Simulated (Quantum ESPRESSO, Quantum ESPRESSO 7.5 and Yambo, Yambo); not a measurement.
## A GW chain in Yambo: SnTe (Fm-3m)

Wanted: ground state, empty states, screening and self-energy for SnTe (Fm-3m).

Program: Quantum ESPRESSO 7.5 and Yambo 5.3.0. Level of theory: PBE and many-body steps on it, plane waves. Results are calculated unless marked as measured.

The database entry behind the starting cell differs from later determinations by our own check (about 0.3 % short), so it need not match the best structure at ambient conditions.

### 1. The structure

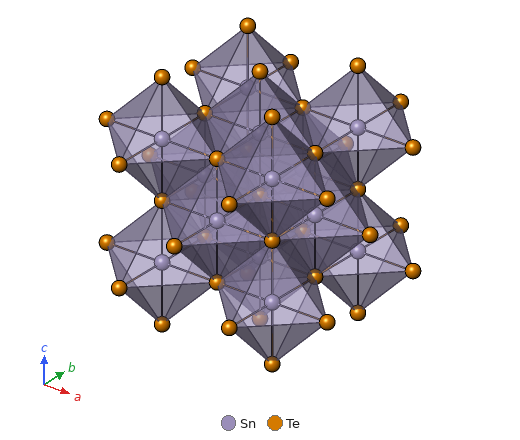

Start, viewed from a free direction; tin purple, tellurium orange. This picture shows the conventional cell, with its axes. Some periodic images of atoms are drawn too.

The cell and positions come from the Crystallography Open Database and are kept as given unless a step says otherwise. Spin-orbit coupling is left out unless a step names it.

### 2. Ground state

This step: Quantum ESPRESSO 7.5; DFT, PBE, plane waves, norm-conserving pseudopotentials.

The ground-state density comes first.

pw.in

```
&control
  calculation = 'scf'
  prefix = 'x'
  outdir = 'o'
  pseudo_dir = 'pseudo'
/
&system
  ibrav = 0
  nat = 2
  ntyp = 2
  ecutwfc = 88.0
  nbnd = 28
  force_symmorphic = .true.
/
&electrons
  conv_thr = 1e-10
  electron_maxstep = 80
  mixing_beta = 0.5
/
ATOMIC_SPECIES
  Sn 118.71 Sn.upf
  Te 127.6 Te.upf
CELL_PARAMETERS angstrom
  -0.0000000000 3.1508500000 3.1508500000
  3.1508500000 -0.0000000000 3.1508500000
  3.1508500000 3.1508500000 -0.0000000000
ATOMIC_POSITIONS crystal
  Sn 0.0000000000 0.0000000000 0.0000000000
  Te 0.5000000000 0.5000000000 0.5000000000
K_POINTS automatic
  6 6 6 0 0 0
```

Started as:

```
OMP_NUM_THREADS=1 mpirun -n 4 pw.x -nk 4 -in pw.in > pw.out
```

The log of the run:

```text
Program PWSCF v.7.5 starts

     This program is part of the open-source Quantum ESPRESSO suite
     for quantum simulation of materials; please cite
         "P. Giannozzi et al., J. Phys.:Condens. Matter 21 395502 (2009);
         "P. Giannozzi et al., J. Phys.:Condens. Matter 29 465901 (2017);
         "P. Giannozzi et al., J. Chem. Phys. 152 154105 (2020);
     in publications or presentations arising from this work. More details at
     Message from routine setup:
     using ibrav=0 with symmetry is DISCOURAGED, use correct ibrav instead

     G-vector sticks info

     bravais-lattice index     =            0
     lattice parameter (alat)  =       8.4206  a.u.
     unit-cell volume          =     422.1918 (a.u.)^3
     number of atoms/cell      =            2
     number of atomic types    =            2
     number of electrons       =        46.00
     number of Kohn-Sham states=           28
     kinetic-energy cutoff     =      88.0000  Ry
     charge density cutoff     =     352.0000  Ry
     scf convergence threshold =      1.0E-10
     mixing beta               =       0.5000
     number of iterations used =            8  plain     mixing
     Exchange-correlation= PBE
                           (   1   4   3   4   0   0   0)

     celldm(1)=   8.420572  celldm(2)=   0.000000  celldm(3)=   0.000000
     celldm(4)=   0.000000  celldm(5)=   0.000000  celldm(6)=   0.000000

     crystal axes: (cart. coord. in units of alat)
               a(1) = (  -0.000000   0.707107   0.707107 )
               a(2) = (   0.707107  -0.000000   0.707107 )
               a(3) = (   0.707107   0.707107  -0.000000 )

     reciprocal axes: (cart. coord. in units 2 pi/alat)
               b(1) = ( -0.707107  0.707107  0.707107 )
               b(2) = (  0.707107 -0.707107  0.707107 )
               b(3) = (  0.707107  0.707107 -0.707107 )
     Pseudo is Norm-conserving + core correction, Zval = 22.0
     Generated using ONCVPSP code by D. R. Hamann
     Using radial grid of 1628 points,  6 beta functions with:
     Pseudo is Norm-conserving + core correction, Zval = 24.0
     Generated using ONCVPSP code by D. R. Hamann
     Using radial grid of 1294 points,  8 beta functions with:
     Sn               22.00   118.71000     Sn( 1.00)
     Te               24.00   127.60000     Te( 1.00)

     48 Sym. Ops., with inversion, found

   Cartesian axes

     site n.     atom                  positions (alat units)
         1        Sn     tau(   1) = (   0.0000000   0.0000000   0.0000000  )
         2        Te     tau(   2) = (   0.7071068   0.7071068   0.7071068  )

     number of k points=    16
                       cart. coord. in units 2pi/alat
        k(    1) = (   0.0000000   0.0000000   0.0000000), wk =   0.0092593
        k(    2) = (   0.1178511   0.1178511  -0.1178511), wk =   0.0740741
        k(    3) = (   0.2357023   0.2357023  -0.2357023), wk =   0.0740741
        k(    4) = (  -0.3535534  -0.3535534   0.3535534), wk =   0.0370370
        k(    5) = (   0.2357023   0.0000000  -0.0000000), wk =   0.0555556
        k(    6) = (   0.3535534   0.1178511  -0.1178511), wk =   0.2222222
        k(    7) = (  -0.2357023  -0.4714045   0.4714045), wk =   0.2222222
        k(    8) = (  -0.1178511  -0.3535534   0.3535534), wk =   0.2222222
        k(    9) = (   0.0000000  -0.2357023   0.2357023), wk =   0.1111111
        k(   10) = (   0.4714045   0.0000000  -0.0000000), wk =   0.0555556
     [... 4 further rows ...]
        k(   15) = (  -0.1178511  -0.3535534   0.5892557), wk =   0.2222222
        k(   16) = (  -0.7071068   0.2357023   0.0000000), wk =   0.1111111

     Dense  grid:    47183 G-vectors     FFT dimensions: (  54,  54,  54)

     Initial potential from superposition of free atoms

     starting charge      45.9983, renormalised to      46.0000
     Starting wfcs are   26 randomized atomic wfcs +    2 random wfcs

     per-process dynamical memory:    43.1 Mb

     Self-consistent Calculation

     iteration #  1     ecut=    88.00 Ry     beta= 0.50

     Threshold (ethr) on eigenvalues was too large:
     Diagonalizing with lowered threshold

     total energy              =   -1004.17162930 Ry
     estimated scf accuracy    <       0.01657360 Ry

     iteration #  2     ecut=    88.00 Ry     beta= 0.50

     total energy              =   -1004.17503977 Ry
     estimated scf accuracy    <       0.00163190 Ry

     iteration #  3     ecut=    88.00 Ry     beta= 0.50

     total energy              =   -1004.17532841 Ry
     estimated scf accuracy    <       0.00031498 Ry

     iteration #  4     ecut=    88.00 Ry     beta= 0.50

     total energy              =   -1004.17534826 Ry
     estimated scf accuracy    <       0.00001189 Ry

     iteration #  5     ecut=    88.00 Ry     beta= 0.50

     total energy              =   -1004.17535009 Ry
     estimated scf accuracy    <       0.00000042 Ry

     iteration #  6     ecut=    88.00 Ry     beta= 0.50

     total energy              =   -1004.17535021 Ry
     estimated scf accuracy    <       0.00000002 Ry

     iteration #  7     ecut=    88.00 Ry     beta= 0.50

     total energy              =   -1004.17535021 Ry
     estimated scf accuracy    <          4.2E-09 Ry

     iteration #  8     ecut=    88.00 Ry     beta= 0.50

     total energy              =   -1004.17535022 Ry
     estimated scf accuracy    <          3.1E-10 Ry

     iteration #  9     ecut=    88.00 Ry     beta= 0.50

     End of self-consistent calculation

          k = 0.0000 0.0000 0.0000 (  5961 PWs)   bands (ev):

  -148.3226-118.5147 -98.3463 -98.3463 -98.3463 -74.2890 -74.2890 -74.2890
   -25.6108 -25.6108 -25.6075 -25.6075 -25.6075 -10.4585 -10.4585 -10.4542
   -10.4542 -10.4542  -1.3370   6.7833   9.3285   9.3285   9.3285  14.8236
    14.8236  14.8236  16.2477  16.2478

          k = 0.1179 0.1179-0.1179 (  5907 PWs)   bands (ev):

  -148.3226-118.5147 -98.3463 -98.3463 -98.3463 -74.2890 -74.2890 -74.2890
   -25.6102 -25.6102 -25.6069 -25.6067 -25.6067 -10.4597 -10.4597 -10.4537
   -10.4524 -10.4524  -1.1058   5.6641   9.3709   9.3709  10.0751  13.7744
    13.7744  13.8235  16.2424  16.8120

          k = 0.2357 0.2357-0.2357 (  5888 PWs)   bands (ev):

  -148.3226-118.5147 -98.3463 -98.3463 -98.3463 -74.2890 -74.2890 -74.2890
   -25.6101 -25.6101 -25.6063 -25.6061 -25.6061 -10.4628 -10.4628 -10.4528
   -10.4488 -10.4488  -0.5045   3.9874   9.5245   9.5245  10.8699  12.4251
    12.4251  12.4830  17.3580  18.3543

          k =-0.3536-0.3536 0.3536 (  5900 PWs)   bands (ev):

     [... further k-points ...]

     highest occupied, lowest unoccupied level (ev):    11.4833   11.5768

!    total energy              =   -1004.17535022 Ry
     estimated scf accuracy    <          2.2E-12 Ry

     The total energy is the sum of the following terms:
     one-electron contribution =    -717.05193140 Ry
     hartree contribution      =     343.94690988 Ry
     xc contribution           =    -126.32848664 Ry
     ewald contribution        =    -504.74184207 Ry

     convergence has been achieved in   9 iterations

     XML data file, charge density, pseudopotentials, collected wavefunctions

=------------------------------------------------------------------------------=
   JOB DONE.
=------------------------------------------------------------------------------=
```

Run time: 14 s. Hardware: 4 MPI ranks of Arm Neoverse V2, shared host; peak memory 0.36 GiB; 55 s of CPU time.

Numbers from this step:

```
total energy               : -13662.5017 eV
gap                        : 0.09347 eV
k of the valence top       : 0, 0, -0.5
k of the conduction bottom : 0, 0, -0.5
least direct gap           : 0.09347 eV
```

The gap is direct, at (0.000, 0.000, -0.500).

### 3. Bands along the symmetry lines

The cheap functional maps the bands first; the places of the edges decide which points the dearer methods must see.

pw.in

```
&control
  calculation = 'bands'
  prefix = 'x'
  outdir = 'o'
  pseudo_dir = 'pseudo'
/
&system
  ibrav = 0
  nat = 2
  ntyp = 2
  ecutwfc = 88.0
  nbnd = 29
  force_symmorphic = .true.
/
&electrons
  conv_thr = 1e-9
  electron_maxstep = 80
  diago_full_acc = .true.
  diago_thr_init = 5e-6
/
ATOMIC_SPECIES
  Sn 118.71 Sn.upf
  Te 127.6 Te.upf
CELL_PARAMETERS angstrom
  -0.0000000000 3.1508500000 3.1508500000
  3.1508500000 -0.0000000000 3.1508500000
  3.1508500000 3.1508500000 -0.0000000000
ATOMIC_POSITIONS crystal
  Sn 0.0000000000 0.0000000000 0.0000000000
  Te 0.5000000000 0.5000000000 0.5000000000
K_POINTS crystal
  50
  0.00000000 0.00000000 0.00000000 1
  0.06250000 0.00000000 0.06250000 1
  0.12500000 0.00000000 0.12500000 1
  0.18750000 0.00000000 0.18750000 1
  0.25000000 0.00000000 0.25000000 1
  0.31250000 0.00000000 0.31250000 1
  0.37500000 0.00000000 0.37500000 1
  0.43750000 0.00000000 0.43750000 1
  0.50000000 0.00000000 0.50000000 1
  0.51562500 0.03125000 0.51562500 1
  0.53125000 0.06250000 0.53125000 1
  0.54687500 0.09375000 0.54687500 1
  0.56250000 0.12500000 0.56250000 1
  0.57812500 0.15625000 0.57812500 1
  0.59375000 0.18750000 0.59375000 1
  0.60937500 0.21875000 0.60937500 1
  0.62500000 0.25000000 0.62500000 1
  0.37500000 0.37500000 0.75000000 1
  0.32812500 0.32812500 0.65625000 1
  0.28125000 0.28125000 0.56250000 1
  0.23437500 0.23437500 0.46875000 1
  0.18750000 0.18750000 0.37500000 1
  0.14062500 0.14062500 0.28125000 1
  0.09375000 0.09375000 0.18750000 1
  0.04687500 0.04687500 0.09375000 1
  0.00000000 0.00000000 0.00000000 1
  0.06250000 0.06250000 0.06250000 1
  0.12500000 0.12500000 0.12500000 1
  0.18750000 0.18750000 0.18750000 1
  0.25000000 0.25000000 0.25000000 1
  0.31250000 0.31250000 0.31250000 1
  0.37500000 0.37500000 0.37500000 1
  0.43750000 0.43750000 0.43750000 1
  0.50000000 0.50000000 0.50000000 1
  0.50000000 0.46875000 0.53125000 1
  0.50000000 0.43750000 0.56250000 1
  0.50000000 0.40625000 0.59375000 1
  0.50000000 0.37500000 0.62500000 1
  0.50000000 0.34375000 0.65625000 1
  0.50000000 0.31250000 0.68750000 1
  0.50000000 0.28125000 0.71875000 1
  0.50000000 0.25000000 0.75000000 1
  0.50000000 0.21875000 0.71875000 1
  0.50000000 0.18750000 0.68750000 1
  0.50000000 0.15625000 0.65625000 1
  0.50000000 0.12500000 0.62500000 1
  0.50000000 0.09375000 0.59375000 1
  0.50000000 0.06250000 0.56250000 1
  0.50000000 0.03125000 0.53125000 1
  0.50000000 0.00000000 0.50000000 1
```

The log of the run:

```text
[banner, memory and clock lines left out]
Program PWSCF v.7.5 starts

     Atomic positions and unit cell read from directory:
     o/x.save/

     Message from routine setup:
     using ibrav=0 with symmetry is DISCOURAGED, use correct ibrav instead

     G-vector sticks info

     bravais-lattice index     =            0
     lattice parameter (alat)  =       8.4206  a.u.
     unit-cell volume          =     422.1918 (a.u.)^3
     number of atoms/cell      =            2
     number of atomic types    =            2
     number of electrons       =        46.00
     number of Kohn-Sham states=           29
     kinetic-energy cutoff     =      88.0000  Ry
     charge density cutoff     =     352.0000  Ry
     Exchange-correlation= PBE
                           (   1   4   3   4   0   0   0)

     celldm(1)=   8.420572  celldm(2)=   0.000000  celldm(3)=   0.000000
     celldm(4)=   0.000000  celldm(5)=   0.000000  celldm(6)=   0.000000

     crystal axes: (cart. coord. in units of alat)
               a(1) = (  -0.000000   0.707107   0.707107 )
               a(2) = (   0.707107  -0.000000   0.707107 )
               a(3) = (   0.707107   0.707107  -0.000000 )

     reciprocal axes: (cart. coord. in units 2 pi/alat)
               b(1) = ( -0.707107  0.707107  0.707107 )
               b(2) = (  0.707107 -0.707107  0.707107 )
               b(3) = (  0.707107  0.707107 -0.707107 )
     Pseudo is Norm-conserving + core correction, Zval = 22.0
     Generated using ONCVPSP code by D. R. Hamann
     Using radial grid of 1628 points,  6 beta functions with:
     Pseudo is Norm-conserving + core correction, Zval = 24.0
     Generated using ONCVPSP code by D. R. Hamann
     Using radial grid of 1294 points,  8 beta functions with:
     Sn               22.00   118.71000     Sn( 1.00)
     Te               24.00   127.60000     Te( 1.00)

     48 Sym. Ops., with inversion, found

   Cartesian axes

     site n.     atom                  positions (alat units)
         1        Sn     tau(   1) = (   0.0000000   0.0000000   0.0000000  )
         2        Te     tau(   2) = (   0.7071068   0.7071068   0.7071068  )

     number of k points=    50
                       cart. coord. in units 2pi/alat
        k(    1) = (   0.0000000   0.0000000   0.0000000), wk =   0.0400000
        k(    2) = (   0.0000000   0.0883883   0.0000000), wk =   0.0400000
        k(    3) = (   0.0000000   0.1767767   0.0000000), wk =   0.0400000
[...]
[... 38 further rows ...]
        k(   49) = (   0.0441942   0.7071068   0.0000000), wk =   0.0400000
        k(   50) = (   0.0000000   0.7071068   0.0000000), wk =   0.0400000

     Dense  grid:    47183 G-vectors     FFT dimensions: (  54,  54,  54)

     The potential is recalculated from file :
     o/x.save/charge-density

     Starting wfcs are   26 randomized atomic wfcs +    3 random wfcs

     Band Structure Calculation

     End of band structure calculation

          k = 0.0000 0.0000 0.0000 (  5961 PWs)   bands (ev):

  -148.3226-118.5147 -98.3463 -98.3463 -98.3463 -74.2890 -74.2890 -74.2890
   -25.6109 -25.6109 -25.6075 -25.6075 -25.6075 -10.4585 -10.4585 -10.4542
   -10.4542 -10.4542  -1.3370   6.7833   9.3285   9.3285   9.3285  14.8236
    14.8236  14.8236  16.2478  16.2478  16.2478

          k = 0.0000 0.0884 0.0000 (  5909 PWs)   bands (ev):

  -148.3226-118.5147 -98.3463 -98.3463 -98.3463 -74.2890 -74.2890 -74.2890
   -25.6104 -25.6104 -25.6071 -25.6069 -25.6069 -10.4590 -10.4581 -10.4542
[...]
14.8297  14.8297  15.9761  16.4842  16.4842

          k = 0.0000 0.1768 0.0000 (  5910 PWs)   bands (ev):

  -148.3226-118.5147 -98.3463 -98.3463 -98.3463 -74.2890 -74.2890 -74.2890
[...]
14.8978  14.8978  15.4537  17.1128  17.1128

          k =-0.0000 0.2652 0.0000 (  5906 PWs)   bands (ev):

[...]
k = 0.0000 0.4419-0.0000 (  5882 PWs)   bands (ev):

[...]
k =-0.0000 0.5303 0.0000 (  5874 PWs)   bands (ev):

[...]
k = 0.0000 0.6187-0.0000 (  5882 PWs)   bands (ev):

[...]
k = 0.4640 0.4640-0.0000 (  5890 PWs)   bands (ev):

[...]
k = 0.3315 0.3315-0.0000 (  5883 PWs)   bands (ev):

[...]
k = 0.3094 0.7071-0.0000 (  5872 PWs)   bands (ev):

[...]
k = 0.2210 0.7071-0.0000 (  5880 PWs)   bands (ev):

[...]
k = 0.1768 0.7071-0.0000 (  5884 PWs)   bands (ev):

[...]
k = 0.0442 0.7071 0.0000 (  5882 PWs)   bands (ev):

  -148.3226-118.5147 -98.3463 -98.3463 -98.3463 -74.2890 -74.2890 -74.2890
[...]
16.2265  16.4131  17.8276  20.7343  21.7043

          k = 0.0000 0.7071 0.0000 (  5874 PWs)   bands (ev):

  -148.3226-118.5147 -98.3463 -98.3463 -98.3463 -74.2890 -74.2890 -74.2890
   -25.6108 -25.6094 -25.6072 -25.6050 -25.6050 -10.4765 -10.4577 -10.4535
   -10.4431 -10.4431   0.2425   4.9995   5.8951   7.7289   7.7289  13.6539
    16.3970  16.3970  17.8573  20.6210  22.0565

     XML data file, pseudopotentials, collected wavefunctions
```

It took 8.8 s on 4 MPI ranks; peak memory 0.29 GiB.

Numbers from this step:

| Item | Value |
| --- | --- |
| gap | 0.09347 eV |
| k of the valence top | 0.5, 0.5, 0.5 |
| k of the conduction bottom | 0.5, 0.5, 0.5 |
| least direct gap | 0.09347 eV |

The gap is 0.093 eV, as in the run before at this level.

Electronic bands along the path, in eV, zero at the top of the highest filled band:

```
    point  band 20  band 21  band 22  band 23  band 24  band 25  band 26  band 27
        Γ    -4.70    -2.15    -2.15    -2.15     3.34     3.34     3.34     4.76
        X    -6.48    -5.59    -3.75    -3.75     2.17     4.91     4.91     6.37
        U    -7.44    -5.19    -3.26    -2.73     3.01     3.08     4.19     5.55
jump to K    -7.44    -5.19    -3.26    -2.73     3.01     3.08     4.19     5.55
        Γ    -4.70    -2.15    -2.15    -2.15     3.34     3.34     3.34     4.76
        L    -8.35    -1.82    -1.82     0.00     0.09     0.36     0.36     7.76
        W    -7.38    -4.84    -4.84    -0.84     0.84     4.62     4.62     6.06
        X    -6.48    -5.59    -3.75    -3.75     2.17     4.91     4.91     6.37
```

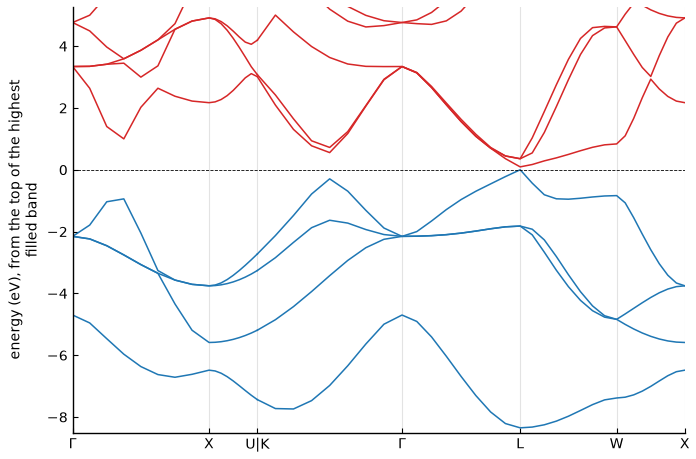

Electronic bands along the path; lines of filled and empty bands in two colours.

(Part 1 of 3 ends here.)

[Paths, hosts, dates, memory and timing lines, banners, echoed tables and standing remarks are left out of the program output.]

[Logs are printed without paths, hosts, clocks, repeated set-up lines and the standing remarks that a program may print on its own settings, such as how far it seeks lower states.]

[Runs of the session that timed out or met a known fault of the program may be left out.]

[Hosts, paths, dates, database ids (printed as entryN), source tags and the programs' standing remarks are cut or masked in the printed files.]
